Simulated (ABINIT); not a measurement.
Run report: LiFeOF, hubbard response calculation (part 1 of 4)

- system: LiFeOF (P2, 4 atoms in the cell)
- method: Kohn-Sham DFT of a periodic cell, LDA, DFT+U, JTH PAW LDA v2.0, spin-polarised (ABINIT 10.8.3)

The structure derives from a Materials Project entry.

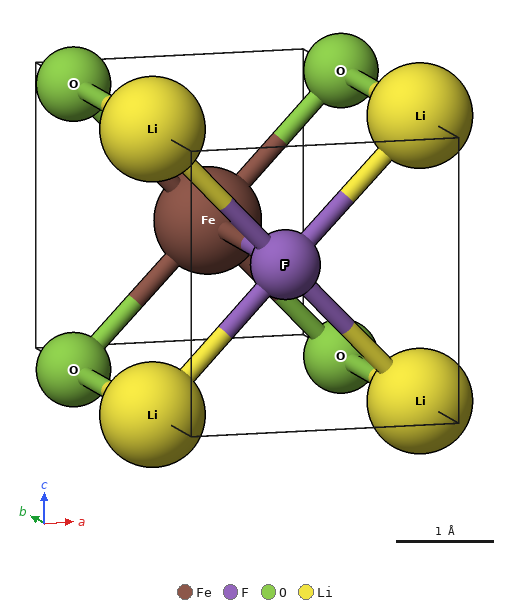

Fig. 1: The structure (ball-and-stick view of the cell of the calculation, seen slightly off an axis).

### Summary

```tsv
quantity	value
outcome	converged
space group (tolerance 0.01 Å)	P2 (3)
electrons treated	32
free energy	−4696.0763 eV
Fermi energy of the self-consistent step	5.031 eV
gap on the k-point mesh	none (metallic)
net moment of the cell	3.75 μB
pressure	−17.31 GPa
largest force (length of the vector)	0.020 eV/Å
hardware	1 thread of Arm Neoverse V1, 24 GiB of memory available, shared host
wall time	4.9 min
peak memory	0.13 GiB
```

### Remarks

Points of doubt noted for this run: cell small for linear response. The k-point mesh is coarse for a cell of this size, so the results may not be converged.

### Input
```
# Datasets
ndtset 3

# Pseudopotentials
pp_dirpath "./"
pseudos "Fe.LDA_PW-JTH.xml, F.LDA_PW-JTH.xml, O.LDA_PW-JTH.xml, Li.LDA_PW-JTH.xml"

# Structure
acell 3*1.0 Angstrom
rprim
     2.9589248667     0.0000000000     0.0000000000
     0.0000000000     4.5156467362     0.0000000000
    -0.0932160833     0.0000000000     3.0213881128
ntypat 4
znucl 26 9 8 3
natom 4
typat 1 2 3 4
chkprim 0
chksymtnons 0
tolsym 1.0e-6
xred
            1/2   0.7535670000            1/2
            1/2   0.2549935000            1/2
            0.0   0.7569230000            0.0
            0.0   0.2498050000            0.0

# Plane-wave basis
ecut 26.0
pawecutdg 48.0

# k points
kptopt 2
ngkpt 4 3 4
nshiftk 1
shiftk 0.0 0.0 0.0

# Exchange and correlation
ixc 7

# Bands and occupations
nband 21
occopt 3
tsmear 0.05 eV

# Spin
nsppol 2
spinat
     0.0000000000     0.0000000000     3.0000000000
     0.0000000000     0.0000000000     0.0000000000
     0.0000000000     0.0000000000     0.0000000000
     0.0000000000     0.0000000000     0.0000000000
nsym 1

# DFT+U
usepawu 1
lpawu 2 -1 -1 -1
upawu 0.0 0.0 0.0 0.0 eV
jpawu 0.0 0.0 0.0 0.0 eV
dmatpuopt 2

# SCF cycle
nstep 120
tolvrs 1.0e-9

# Output
prteig 0
prtebands 0
prtden 0
prtwf 0

# Linear response
irdwfk 1
macro_uj 1
pawujat 1
pawujv1 -0.1 eV
pawujv2 0.05 eV
pawujv3 0.1 eV
```

### File gs.abi
```
# Pseudopotentials
pp_dirpath "./"
pseudos "Fe.LDA_PW-JTH.xml, F.LDA_PW-JTH.xml, O.LDA_PW-JTH.xml, Li.LDA_PW-JTH.xml"

# Structure
acell 3*1.0 Angstrom
rprim
     2.9589248667     0.0000000000     0.0000000000
     0.0000000000     4.5156467362     0.0000000000
    -0.0932160833     0.0000000000     3.0213881128
ntypat 4
znucl 26 9 8 3
natom 4
typat 1 2 3 4
chkprim 0
chksymtnons 0
tolsym 1.0e-6
xred
            1/2   0.7535670000            1/2
            1/2   0.2549935000            1/2
            0.0   0.7569230000            0.0
            0.0   0.2498050000            0.0

# Plane-wave basis
ecut 26.0
pawecutdg 48.0

# k points
kptopt 2
ngkpt 4 3 4
nshiftk 1
shiftk 0.0 0.0 0.0

# Exchange and correlation
ixc 7

# Bands and occupations
nband 21
occopt 3
tsmear 0.05 eV

# Spin
nsppol 2
spinat
     0.0000000000     0.0000000000     3.0000000000
     0.0000000000     0.0000000000     0.0000000000
     0.0000000000     0.0000000000     0.0000000000
     0.0000000000     0.0000000000     0.0000000000
nsym 1

# DFT+U
usepawu 1
lpawu 2 -1 -1 -1
upawu 0.0 0.0 0.0 0.0 eV
jpawu 0.0 0.0 0.0 0.0 eV
dmatpuopt 2

# SCF cycle
nstep 120
tolvrs 1.0e-9

# Output
prteig 0
prtebands 0
prtden 0
```

Launch command:
```bash
abinit gs.abi > log 2>&1
ln -s gso_WFK runi_DS1_WFK
ln -s gso_WFK runi_DS2_WFK
ln -s gso_WFK runi_DS3_WFK
abinit run.abi > log 2>&1
lruj runo_DS1_LRUJ.nc runo_DS2_LRUJ.nc runo_DS3_LRUJ.nc > lruj.log 2>&1
```

### Log
```
.Version 10.8.3 of ABINIT
 DATASET    1 : space group P1 (#  1); Bravais aP (primitive triclinic)
================================================================================
 Values of the parameters that define the memory need for DATASET  1.
     intxc =       0    ionmov =       0      iscf =      17    lmnmax =      18
     lnmax =       6     mgfft =      40  mpssoang =       3    mqgrid =    3001
     natom =       4  nloc_mem =       2    nspden =       2   nspinor =       1
    nsppol =       2      nsym =       1    n1xccc =       1    ntypat =       4
    occopt =       3   xclevel =       1
       mpw =        1736          nfft =       32400          nkpt =          26
 PAW method is used; the additional fine FFT grid is defined by:
   mgfftf=        54    nfftf =     69984
================================================================================
================================================================================

 DATASET    2 : space group P1 (#  1); Bravais aP (primitive triclinic)
================================================================================
 Values of the parameters that define the memory need for DATASET  2.
     intxc =       0    ionmov =       0      iscf =      17    lmnmax =      18
     lnmax =       6     mgfft =      40  mpssoang =       3    mqgrid =    3001
     natom =       4  nloc_mem =       2    nspden =       2   nspinor =       1
    nsppol =       2      nsym =       1    n1xccc =       1    ntypat =       4
    occopt =       3   xclevel =       1
       mpw =        1736          nfft =       32400          nkpt =          26
 PAW method is used; the additional fine FFT grid is defined by:
   mgfftf=        54    nfftf =     69984
================================================================================
================================================================================

 DATASET    3 : space group P1 (#  1); Bravais aP (primitive triclinic)
================================================================================
 Values of the parameters that define the memory need for DATASET  3.
     intxc =       0    ionmov =       0      iscf =      17    lmnmax =      18
     lnmax =       6     mgfft =      40  mpssoang =       3    mqgrid =    3001
     natom =       4  nloc_mem =       2    nspden =       2   nspinor =       1
    nsppol =       2      nsym =       1    n1xccc =       1    ntypat =       4
    occopt =       3   xclevel =       1
       mpw =        1736          nfft =       32400          nkpt =          26
 PAW method is used; the additional fine FFT grid is defined by:
   mgfftf=        54    nfftf =     69984
================================================================================
================================================================================

--------------------------------------------------------------------------------
------------- Echo of variables that govern the present computation ------------
--------------------------------------------------------------------------------
 -outvars: echo values of preprocessed input variables --------
            acell      1.8897261259E+00  1.8897261259E+00  1.8897261259E+00 Bohr
              amu      5.58470000E+01  1.89984032E+01  1.59994000E+01
                       6.94100000E+00
         atvshift1      -0.00367   -0.00367   -0.00367   -0.00367   -0.00367
                        -0.00367   -0.00367   -0.00367   -0.00367   -0.00367
                         0.00000    0.00000    0.00000    0.00000    0.00000
                         0.00000    0.00000    0.00000    0.00000    0.00000
                         0.00000    0.00000    0.00000    0.00000    0.00000
                         0.00000    0.00000    0.00000    0.00000    0.00000
                         0.00000    0.00000    0.00000    0.00000    0.00000
                         0.00000    0.00000    0.00000    0.00000    0.00000
         atvshift2       0.00184    0.00184    0.00184    0.00184    0.00184
                         0.00184    0.00184    0.00184    0.00184    0.00184
                         0.00000    0.00000    0.00000    0.00000    0.00000
                         0.00000    0.00000    0.00000    0.00000    0.00000
                         0.00000    0.00000    0.00000    0.00000    0.00000
                         0.00000    0.00000    0.00000    0.00000    0.00000
                         0.00000    0.00000    0.00000    0.00000    0.00000
                         0.00000    0.00000    0.00000    0.00000    0.00000
         atvshift3       0.00367    0.00367    0.00367    0.00367    0.00367
                         0.00367    0.00367    0.00367    0.00367    0.00367
                         0.00000    0.00000    0.00000    0.00000    0.00000
                         0.00000    0.00000    0.00000    0.00000    0.00000
                         0.00000    0.00000    0.00000    0.00000    0.00000
                         0.00000    0.00000    0.00000    0.00000    0.00000
                         0.00000    0.00000    0.00000    0.00000    0.00000
                         0.00000    0.00000    0.00000    0.00000    0.00000
          chkprim           0
      chksymtnons           0
           diemix      4.50000000E-01
             ecut      2.60000000E+01 Hartree
           irdwfk           1
              ixc           7
           jdtset        1    2    3
           kptopt           2
         kptrlatt        4    0    0      0    3    0      0    0    4
          kptrlen      2.23662305E+01
            lpawu           2      -1      -1      -1
         macro_uj        1
            natom           4
            nband          21
        natvshift        5
           ndtset           3
            ngfft          27      40      30
          ngfftdg          36      54      36
             nkpt          26
           nspden           2
           nsppol           2
            nstep         120
             nsym           1
           ntypat           4
           occopt           3
        pawecutdg      4.80000000E+01 Hartree
           pawujv1    -3.6749322176E-03 Hartree
           pawujv2     1.8374661088E-03 Hartree
           pawujv3     3.6749322176E-03 Hartree
           prtden           0
        prtebands           0
           prteig           0
            prtwf           0
            rprim      2.9589248667E+00  0.0000000000E+00  0.0000000000E+00
                       0.0000000000E+00  4.5156467362E+00  0.0000000000E+00
                      -9.3216083300E-02  0.0000000000E+00  3.0213881128E+00
          spgroup           1
           spinat      0.0000000000E+00  0.0000000000E+00  3.0000000000E+00
                       0.0000000000E+00  0.0000000000E+00  0.0000000000E+00
                       0.0000000000E+00  0.0000000000E+00  0.0000000000E+00
                       0.0000000000E+00  0.0000000000E+00  0.0000000000E+00
           tolsym      1.00000000E-06
           tolvrs      1.00000000E-09
           tsmear      1.83746611E-03 Hartree
            typat      1  2  3  4
          usepawu           1
           useylm           1
           xangst      1.4328543917E+00  3.4028423641E+00  1.5106940564E+00
                       1.4328543917E+00  1.1514605660E+00  1.5106940564E+00
                       0.0000000000E+00  3.4179968745E+00  0.0000000000E+00
                       0.0000000000E+00  1.1280311329E+00  0.0000000000E+00
            xcart      2.7077023786E+00  6.4304401177E+00  2.8547980266E+00
                       2.7077023786E+00  2.1759451146E+00  2.8547980266E+00
                       0.0000000000E+00  6.4590779920E+00  0.0000000000E+00
                       0.0000000000E+00  2.1316699027E+00  0.0000000000E+00
             xred      5.0000000000E-01  7.5356700000E-01  5.0000000000E-01
                       5.0000000000E-01  2.5499350000E-01  5.0000000000E-01
                       0.0000000000E+00  7.5692300000E-01  0.0000000000E+00
                       0.0000000000E+00  2.4980500000E-01  0.0000000000E+00
            znucl       26.00000    9.00000    8.00000    3.00000

================================================================================

 chkinp: Checking input parameters for consistency, jdtset=   1.

 chkinp: Checking input parameters for consistency, jdtset=   2.

 chkinp: Checking input parameters for consistency, jdtset=   3.

================================================================================
== DATASET  1 ==================================================================

--- !DatasetInfo
iteration_state: {dtset: 1, }
dimensions: {natom: 4, nkpt: 26, mband: 21, nsppol: 2, nspinor: 1, nspden: 2, mpw: 1736, }
cutoff_energies: {ecut:  26.0, pawecutdg:  48.0, }
electrons: {nelect:   3.20000000E+01, charge:   0.00000000E+00, occopt:   3.00000000E+00, tsmear:   1.83746611E-03, }
meta: {optdriver: 0, ionmov: 0, optcell: 0, iscf: 17, paral_kgb: 0, }
...

 Exchange-correlation functional for the present dataset will be:
  LDA: Perdew-Wang 92 LSD fit to Ceperley-Alder data - ixc=7
  J.P.Perdew and Y.Wang, PRB 45, 13244 (1992)

 Real(R)+Recip(G) space primitive vectors, cartesian coordinates (Bohr,Bohr^-1):
 R(1)=  5.5915576  0.0000000  0.0000000  G(1)=  0.1788410  0.0000000  0.0055176
 R(2)=  0.0000000  8.5333356  0.0000000  G(2)=  0.0000000  0.1171875  0.0000000
 R(3)= -0.1761529  0.0000000  5.7095961  G(3)=  0.0000000  0.0000000  0.1751437
 Unit cell volume ucvol=  2.7243131E+02 bohr^3
 Angles (23,13,12)=  9.00000000E+01  9.17671330E+01  9.00000000E+01 degrees

 Coarse grid specifications (used for wave-functions):

 getcut: wavevector=  0.0000  0.0000  0.0000  ngfft=  27  40  30
         ecut(hartree)=     26.000   => boxcut(ratio)=   2.02673

 Fine grid specifications (used for densities):

 getcut: wavevector=  0.0000  0.0000  0.0000  ngfft=  36  54  36
         ecut(hartree)=     48.000   => boxcut(ratio)=   2.02139

--- Pseudopotential description ------------------------------------------------
- pspini: atom type   1  psp file is ./Fe.LDA_PW-JTH.xml
 Pseudopotential format is: paw10
 basis_size (lnmax)=  6 (lmn_size= 18), orbitals=   0   0   1   1   2   2
 Spheres core radius: rc_sph= 2.11531574
 Shapefunction is SIN type: shapef(r)=[sin(pi*r/rshp)/(pi*r/rshp)]**2
 Radius for shape functions =  1.80687083
 Compensation charge density is not taken into account in XC energy/potential

- pspini: atom type   2  psp file is ./F.LDA_PW-JTH.xml
 Pseudopotential format is: paw10
 basis_size (lnmax)=  4 (lmn_size=  8), orbitals=   0   0   1   1
 Spheres core radius: rc_sph= 1.40288605
 Shapefunction is SIN type: shapef(r)=[sin(pi*r/rshp)/(pi*r/rshp)]**2
 Radius for shape functions =  1.20455331
 Compensation charge density is not taken into account in XC energy/potential

- pspini: atom type   3  psp file is ./O.LDA_PW-JTH.xml
 Pseudopotential format is: paw10
 basis_size (lnmax)=  4 (lmn_size=  8), orbitals=   0   0   1   1
 Spheres core radius: rc_sph= 1.41465230
 Shapefunction is SIN type: shapef(r)=[sin(pi*r/rshp)/(pi*r/rshp)]**2
 Radius for shape functions =  1.20231231
 Compensation charge density is not taken into account in XC energy/potential

- pspini: atom type   4  psp file is ./Li.LDA_PW-JTH.xml
 Pseudopotential format is: paw10
 basis_size (lnmax)=  5 (lmn_size=  9), orbitals=   0   0   0   1   1
 Spheres core radius: rc_sph= 1.60264751
 Shapefunction is BESSEL type: shapef(r,l)=aa(1,l)*jl(q(1,l)*r)+aa(2,l)*jl(q(2,l)*r)
 Radius for shape functions =  1.30023672
 Compensation charge density is not taken into account in XC energy/potential

   1.49281981E+03                                ecore*ucvol(ha*bohr**3)
--------------------------------------------------------------------------------

-inwffil : will read wavefunctions from disk file runi_DS1_WFK

 ******************************************
 DFT+U Method used: FLL
 ******************************************

================================================================================

--- !BeginCycle
iteration_state: {dtset: 1, }
solver: {iscf: 17, nstep: 120, nline: 4, wfoptalg: 10, }
tolerances: {tolvrs: 1.00E-09, }
...

     iter   Etot(hartree)      deltaE(h)  residm     nres2   difmagsph maxmagsph
 ETOT  1  -172.59891294730    -1.726E+02 2.633E-05 6.250E-03 3.355E+00 3.355E+00
 ETOT  2  -172.59890395867     8.989E-06 2.904E-05 3.878E-03 4.886E-03 3.359E+00
 ETOT  3  -172.59889727607     6.683E-06 1.890E-05 2.205E-04 2.068E-03 3.357E+00
 ETOT  4  -172.59889772976    -4.537E-07 2.818E-05 3.741E-04 1.802E-04 3.357E+00
 ETOT  5  -172.59889746393     2.658E-07 1.514E-05 1.705E-04 8.019E-05 3.357E+00
 ETOT  6  -172.59889730399     1.599E-07 2.734E-05 3.326E-05 3.567E-04 3.358E+00
 ETOT  7  -172.59889725688     4.711E-08 1.354E-05 5.633E-06 8.027E-05 3.357E+00
 ETOT  8  -172.59889725353     3.353E-09 2.191E-05 2.152E-06 2.896E-05 3.357E+00
 ETOT  9  -172.59889725186     1.667E-09 1.142E-05 7.656E-07 5.949E-06 3.357E+00
 ETOT 10  -172.59889725092     9.425E-10 1.775E-05 5.923E-08 1.591E-05 3.357E+00
 ETOT 11  -172.59889725091     7.674E-12 9.709E-06 4.848E-09 1.856E-06 3.357E+00
 ETOT 12  -172.59889725095    -4.007E-11 1.434E-05 6.102E-09 1.545E-06 3.357E+00
 ETOT 13  -172.59889725095    -8.527E-14 8.219E-06 8.959E-10 8.713E-07 3.357E+00

 At SCF step   13       nres2   =  8.96E-10 < tolvrs=  1.00E-09 =>converged.

 Cartesian components of stress tensor (hartree/bohr^3)
  sigma(1 1)=  6.91361892E-04  sigma(3 2)=  9.09822385E-12
  sigma(2 2)=  3.22709593E-04  sigma(3 1)= -1.17908647E-05
  sigma(3 3)=  7.60928659E-04  sigma(2 1)=  2.18352318E-12
```
